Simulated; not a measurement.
Single-point calculation, with input and output: Rh

Rh (Cm, 8 atoms in the cell), computed with DFT PBEsol, scalar-relativistic, plane waves, PAW, PAW set soft_1, no spin polarisation.

The structure derives from a Materials Project entry. Figures and captions count atoms from 1; the log counts them from 0 in places.

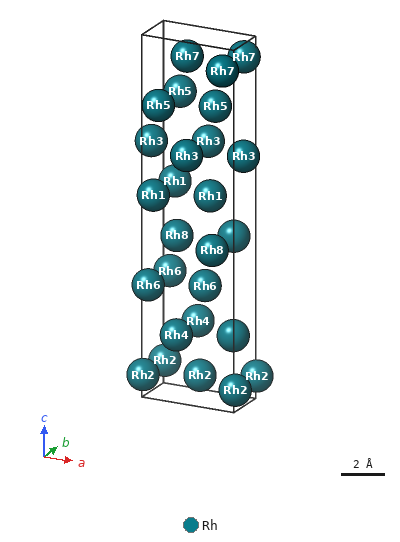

**Figure 1.** The structure as given in the input (spheres-only view of the cell 2 times as large as that of the calculation, set on its symmetry axes, seen slightly off an axis; atoms are numbered from 1 in the order of the input).

Input
```yaml
crystal:
  lattice:
    - [-2.6755648902, 0.0, 0.0]
    - [-1.3377824451, -2.3171071644, 0.0]
    - [-2.2296374085, -1.8021944612, 17.4550219417]
  atoms:
    - { symbol: Rh, position: [-0.25, 0.5625, 0.5625] }
    - { symbol: Rh, position: [-0.0277777778, 0.9513888889, 0.0625] }
    - { symbol: Rh, position: [0.0277777778, -0.2013888889, 0.6875] }
    - { symbol: Rh, position: [0.25, 0.1875, 0.1875] }
    - { symbol: Rh, position: [-0.3611111111, -0.6319444444, 0.8125] }
    - { symbol: Rh, position: [-0.1388888889, -0.2430555556, 0.3125] }
    - { symbol: Rh, position: [0.25, -0.0625, 0.9375] }
    - { symbol: Rh, position: [0.4722222222, 0.3263888889, 0.4375] }
basis:
  ecutwfc: 420
kpoints:
  mp_grid: { grid: [16, 16, 3] }
hamiltonian:
  xc: pbesol
  pseudopotentials: { kind: paw, paw: { folder: soft_1 } }
scf:
  occupations: { method: gaussian, width: 0.15 }
output:
  forces: true
  stress: true
  eigenvalues: true
  write_density: true
  write_potential: true
  elf: true
  volumetric_format: npy
```

Launched with:
```bash
dft run input.yaml --threads 4 --pin off --max-ram 8192MiB --backend cpu --events-out ev --progress --plain --runs-dir out
```

Output
```
Warning: [file] the record states the generating functional pbe (its physics header spells it `PBE`), which answers neither for hamiltonian.xc's functional nor for the pbesol family's — results may be inconsistent (PPs are generated against a specific XC)
Warning: crystal.symmetry: narrowed to the stabiliser of the k-point mesh — unitary ops 2 → 1; excluded 1 operation that carries a point of the 16×16×3 mesh (shift [0, 0, 0]) off the mesh (the run samples exactly the mesh kpoints.mp_grid names, as under crystal.symmetry.detect: false, and its converged state has the mesh's symmetry, not the crystal's; ε∞, the Born charges and the force constants of a linear response (`dielectric:` by the response, `phonons.method: dfpt`) are averaged over those of the crystal's operations that the state keeps within a tolerance, where `mesh_tensors`, `unaveraged_element` or `gamma_mean_max_change_ev_ang2` stands beside them; a row that `dielectric.field_direction` solves alone is averaged likewise, with nothing beside; a Γ-centred mesh of equal divisions is mapped onto itself by every operation and keeps the whole group, as does a half-shifted one under kpoints.further_shifts: images)
Engine: dft, aarch64-unknown-linux-gnu
Pseudopotentials: kind: paw
Pseudopotential: Rh, paw, valence charge 17, recommended cutoff 420 eV (normal), [file]
Functional definition: PBEsol
  exchange = pbesol_x
  correlation = pbesol_c
Crystal: 8 atoms, lattice volume = 108.214 Å³
Basis set: ecut = 420 eV, 2165 PW (Γ), exchange–correlation on 36×36×240 points (8 copies of the dense FFT grid, shifted against one another)
Bands: 82, of which v1, the nominal top of the filled ones, is band 68 counted from 1 (67 counted from 0)
Symmetry: 1 space group operations
k-points: 386 of 768 (time reversal used)
Non-local potential: Rh, projectors of the file, l = 0: 3, l = 1: 2, l = 2: 2, l = 3: 1
PAW form: soft (Blöchl's): semilocal exchange-correlation on the pseudo side does not see the compensation charge
PAW frozen core: Rh, regenerated for the run's functional, and the local potential with it (the file was generated under x = pbe(κ = 0.804, μ = 0.2195149727645171), c = pbe(β = 0.06672455060314922))
PAW one-centre angular grid: Rh, 590 points (default); XC on 64 Gauss nodes
Initial density: superposition of atomic densities (chi_scale 0.1, normalization cell)
Initial wavefunctions: pseudopotential atomic-orbital guess
Functional: x = pbesol(κ = 0.804, μ = 0.12345679012345678), c = pbesol(β = 0.046)
SCF iter   1: F=—  HF=-50713.938064 eV  |F-HF|=—  |Δ(HF+E_count)|=         —  Δρ=1.19e-1  dr2=1.48e1  ethr=3.10e-3  ⟨swp⟩=5.2  Hψ=97938  notcnv=0  defer=94
preconditioner: auto → Kerker (q_TF=auto, 2.834 Å⁻¹)  [metal: Δε(μ)=0.001 eV  Ē_g=6.802 eV  σ=0.150 eV  W_gap=0.00  n_scr=42 (ndim 8)  ℏωp=30.3 eV  f_vac=0.000  D(μ)=9.97/eV (n_scr^D=124)]
SCF iter   2: F=—  HF=-50710.304312 eV  |F-HF|=—  |Δ(HF+E_count)|=    3.63e0  Δρ=5.45e-2  dr2=3.04e0  ethr=3.10e-3  ⟨swp⟩=2.0  Hψ=54465  notcnv=0  defer=1225
SCF iter   3: F=—  HF=-50709.475733 eV  |F-HF|=—  |Δ(HF+E_count)|=   8.29e-1  Δρ=1.04e-2  dr2=5.60e-2  ethr=2.24e-3  ⟨swp⟩=2.0  Hψ=48083  notcnv=0  defer=1225
SCF iter   4: F=—  HF=-50709.474362 eV  |F-HF|=—  |Δ(HF+E_count)|=   1.37e-3  Δρ=1.29e-3  dr2=2.47e-3  ethr=4.12e-5  ⟨swp⟩=2.2  Hψ=50714  notcnv=0  defer=1115
SCF iter   5: F=—  HF=-50709.474181 eV  |F-HF|=—  |Δ(HF+E_count)|=   1.80e-4  Δρ=3.55e-4  dr2=3.20e-4  ethr=1.82e-6  ⟨swp⟩=2.4  Hψ=48967  notcnv=0  defer=1115
SCF iter   6: F=—  HF=-50709.474180 eV  |F-HF|=—  |Δ(HF+E_count)|=   1.91e-6  Δρ=8.77e-5  dr2=2.41e-5  ethr=2.35e-7  ⟨swp⟩=1.0  Hψ=30526  notcnv=0  defer=1115
SCF iter   7: F=—  HF=-50709.474227 eV  |F-HF|=—  |Δ(HF+E_count)|=   4.78e-5  Δρ=1.84e-5  dr2=1.82e-6  ethr=1.77e-8  ⟨swp⟩=1.0  Hψ=30622  notcnv=0  defer=1115
SCF iter   8: F=-50709.474227 eV  HF=-50709.474227 eV  |F-HF|=7.03e-8  |Δ(HF+E_count)|=   6.91e-9  Δρ=5.03e-6  dr2=8.23e-8  ethr=7.35e-11  ⟨swp⟩=12.0  Hψ=197980  notcnv=0
SCF 1 converged in 8 iterations: F = -50709.474227 eV  dr2 = 8.23e-8
  greatest PAW one-centre occupation: 0.999 electrons in one spin orbital (limit 2), on the Rh atom at site 5 (counted from 0), in its partial waves of l = 0
SCF converged after 8 iterations
Free energy (F): -50709.474227 eV
Harris-Foulkes:  -50709.474227 eV  (|F-HF|=7.03e-8)
Internal energy: -50709.346080 eV  (E = F + TS)
E sigma→0 (E₀):  -50709.410154 eV
Entropy (-TS):   -0.128147 eV (-16.018 meV/atom)
Fermi energy:    22.778554 eV
--- Per-component energies (eV) ---
  E_band       = -640.986057
  E_kinetic    = 4306.747162
  E_local      = -11672.015665  (includes V_loc(G=0)·N_el)
  E_nonlocal   = 2402.937489
  E_hartree    = 4333.390397
  E_xc         = -1608.173191
  E_vxc        = -2025.494125  (∫ρ·V_xc dr)
  E_paw        = -28323.138914  (= ΣΔE_a)
  E_vpaw       = -2319.933160  (= ΣTr[D̂ρ^β])
  E_aug_tail   = 0.000314  (compensation charges beyond the density's cutoff)
  E_ewald      = -20151.303277
  E_core_change = 2.209604  (= ΣΔE_core)
  E_smearing   = -0.128147  (= −TS)
  E_closure    = -0.000000  (closes the sum)
  Σ components = -50709.474227   (vs F -50709.474227, Δ=0.00e0)
--- Forces (eV/Å), atoms counted from 1 ---
  atom   1  Rh    -0.01844734     0.01000199    -0.02008063
  atom   2  Rh     0.25677484    -0.14787301     3.17937648
  atom   3  Rh    -0.02659834     0.01582616    -0.08049700
  atom   4  Rh     0.17750098    -0.10217183     0.05145054
  atom   5  Rh    -0.07254246     0.04130421     0.18730640
  atom   6  Rh    -0.02641207     0.01466199    -0.04682982
  atom   7  Rh    -0.30364555     0.17550274    -3.25472952
  atom   8  Rh     0.01336863    -0.00725207    -0.01599383
  max |Σ_I F_I| component: 2.62e-6 eV/Å
--- Stress (GPa, compression-positive) ---
        1.185006      -0.311181       2.271758
       -0.311181       0.834075      -1.314038
        2.271758      -1.314038       9.839674
  P = ⅓ Tr σ = 3.9529 GPa (39.529 kbar)
--- Band table (eV; the first three rows and the last of 386) ---
  k-point 0: bands = ["-56.1656", "-56.1107", "-56.0883", "-56.0595", "-56.0411", "-56.0106", "-55.9964", "-55.9705", "-24.7419", "-24.3175", "-24.2397", "-24.0334", "-23.9520", "-23.7171", "-23.6807", "-23.6797", "-23.6677", "-23.6671", "-23.6555", "-23.6447", "-23.6421", "-23.6374", "-23.6268", "-23.6014", "-23.5962", "-23.5935", "-23.5884", "-23.5707", "-23.5663", "-23.5350", "-23.5297", "-23.5162", "14.5870", "15.1900", "15.2017", "16.2037", "16.4038", "16.4852", "16.5245", "16.8963", "18.1579", "19.3620", "19.4167", "19.4651", "19.5119", "19.5237", "19.5364", "19.5491", "19.5996", "19.6114", "19.6255", "19.6883", "19.7498", "19.7507", "19.8631", "19.8725", "19.9261", "19.9576", "19.9810", "20.0954", "20.1232", "21.0518", "21.2973", "21.3880", "21.4148", "21.5524", "21.6405", "21.6923", "21.7959", "21.9342", "21.9882", "22.4260", "22.5164", "22.5912", "22.6489", "23.0480", "23.1030", "23.1260", "23.2709", "23.3886", "31.6208", "33.8884"]
  k-point 1: bands = ["-56.1656", "-56.1115", "-56.0848", "-56.0663", "-56.0329", "-56.0172", "-55.9936", "-55.9708", "-24.7418", "-24.3286", "-24.2076", "-24.0907", "-23.8888", "-23.7700", "-23.6813", "-23.6800", "-23.6649", "-23.6601", "-23.6521", "-23.6498", "-23.6308", "-23.6297", "-23.6158", "-23.6070", "-23.6060", "-23.5862", "-23.5844", "-23.5723", "-23.5674", "-23.5347", "-23.5297", "-23.5211", "14.6583", "14.8687", "15.6002", "16.0011", "16.3793", "16.5084", "16.5564", "16.9102", "18.1463", "19.3031", "19.3509", "19.4989", "19.5126", "19.5391", "19.5545", "19.5866", "19.5934", "19.6492", "19.6776", "19.6954", "19.7536", "19.8232", "19.8704", "19.8898", "19.9475", "19.9645", "20.0142", "20.0999", "20.1384", "20.7043", "21.0577", "21.3376", "21.4237", "21.5470", "21.6630", "21.7002", "21.9169", "21.9781", "22.3357", "22.3772", "22.5151", "22.7362", "22.7682", "22.9364", "23.0185", "23.1314", "23.1831", "23.3005", "31.9381", "32.8337"]
  k-point 2: bands = ["-56.1622", "-56.1069", "-56.0845", "-56.0565", "-56.0378", "-56.0084", "-55.9939", "-55.9682", "-24.7371", "-24.3097", "-24.2325", "-24.0355", "-23.9518", "-23.7298", "-23.7021", "-23.6907", "-23.6869", "-23.6753", "-23.6651", "-23.6625", "-23.6563", "-23.6478", "-23.6356", "-23.6149", "-23.6053", "-23.6022", "-23.5964", "-23.5884", "-23.5739", "-23.5506", "-23.5378", "-23.5166", "14.7300", "15.2758", "15.3863", "16.3187", "16.5334", "16.6014", "16.6473", "17.0100", "18.1610", "19.1759", "19.2641", "19.3593", "19.3961", "19.4573", "19.5109", "19.5681", "19.6266", "19.6606", "19.6763", "19.7168", "19.7647", "19.8109", "19.8299", "19.9319", "19.9984", "20.0196", "20.0658", "20.1030", "20.2005", "20.7233", "21.0105", "21.2082", "21.2833", "21.3972", "21.4829", "21.7122", "21.8142", "21.8844", "21.9934", "22.2297", "22.4895", "22.6028", "22.8054", "23.0906", "23.1559", "23.1698", "23.6402", "24.5190", "31.6044", "33.8140"]
  k-point 385: bands = ["-56.0748", "-55.9974", "-55.9845", "-55.9725", "-55.9674", "-55.9525", "-55.9376", "-55.9114", "-24.6429", "-24.3370", "-24.3168", "-24.2992", "-24.2799", "-24.2401", "-24.2238", "-24.1803", "-24.1172", "-23.9352", "-23.8883", "-23.8804", "-23.8537", "-23.8319", "-23.8030", "-23.7869", "-23.7774", "-23.7646", "-23.7331", "-23.7220", "-23.7118", "-23.6832", "-23.6517", "-23.5525", "16.1953", "16.3740", "16.4919", "16.5751", "16.6843", "16.7321", "16.8828", "17.0156", "17.1504", "17.2660", "17.5109", "17.8684", "18.2669", "18.5968", "19.0022", "19.2297", "19.5809", "19.6851", "19.8724", "20.2821", "20.4332", "20.7450", "20.9068", "21.4224", "21.5785", "21.7723", "22.1378", "22.4253", "22.9578", "23.1323", "23.2518", "23.3544", "23.3847", "23.4134", "23.4871", "23.5400", "23.6119", "23.6231", "23.6570", "23.8033", "24.1032", "25.1598", "25.3881", "25.9247", "26.8975", "27.0949", "27.3794", "28.1172", "30.5485", "31.9759"]
```

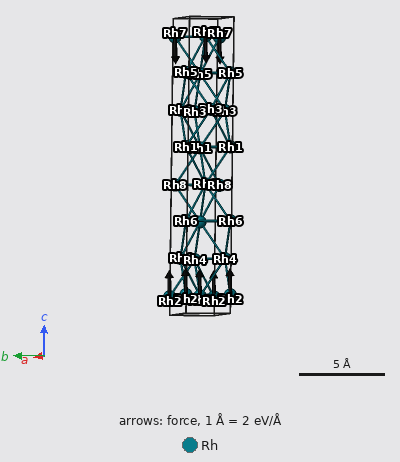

**Figure 2.** Forces on the atoms as black arrows (ball-and-stick view of the cell 2 times as large as that of the calculation, set on its symmetry axes, seen at an oblique angle; atoms are numbered from 1 in the order of the input); the smallest are left out. The largest act on Rh7 (3.27 eV/Å); Rh2 (3.19 eV/Å). The geometry is not a stationary point of this energy.

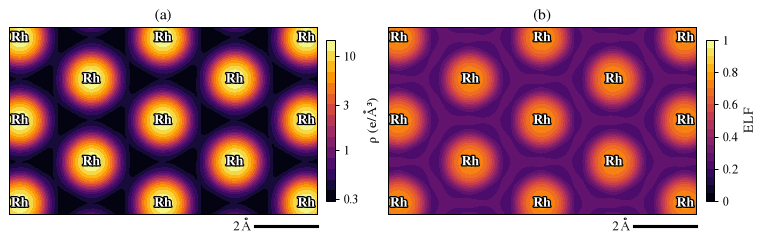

**Figure 3.** (a) valence charge density (pseudo); (b) ELF on the (001) plane of the conventional cell. The section cuts through Rh sites. Away from the nuclei the density in this plane falls to 0.28 e/Å³ at its lowest. The strong features right at Rh lie inside the PAW spheres (semicore, d or f shells) and say nothing about bonding. The fields are those of the smooth PAW valence density.

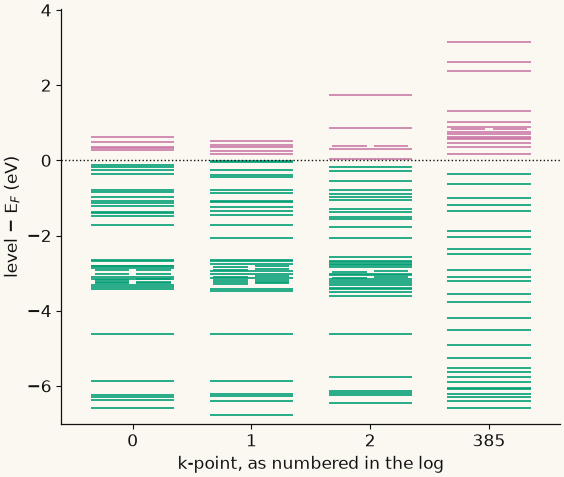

**Figure 4.** Kohn–Sham levels near the Fermi level (dotted) at the few k-points that the log prints; levels within 0.02 eV of each other stand side by side. The system is metallic on the full mesh.

Key numbers

| quantity | value |
| --- | --- |
| outcome | converged |
| space group (tolerance 0.01 Å) | Cm (8) |
| electrons treated | 136 |
| free energy | −50709.4742 eV |
| Fermi energy | 22.779 eV |
| gap on the k-point mesh | none (metallic) |
| pressure | 3.95 GPa |
| largest force (length of the vector) | 3.274 eV/Å |
| hardware | 4 threads of Arm Neoverse V1, 24 GiB of memory available, shared host |
| wall time | 2 min (CPU time 8.1 min) |
| peak memory | 2.3 GiB |

The program warns: the PAW datasets were made with another functional; the k-point mesh lowers the symmetry that the run can use.
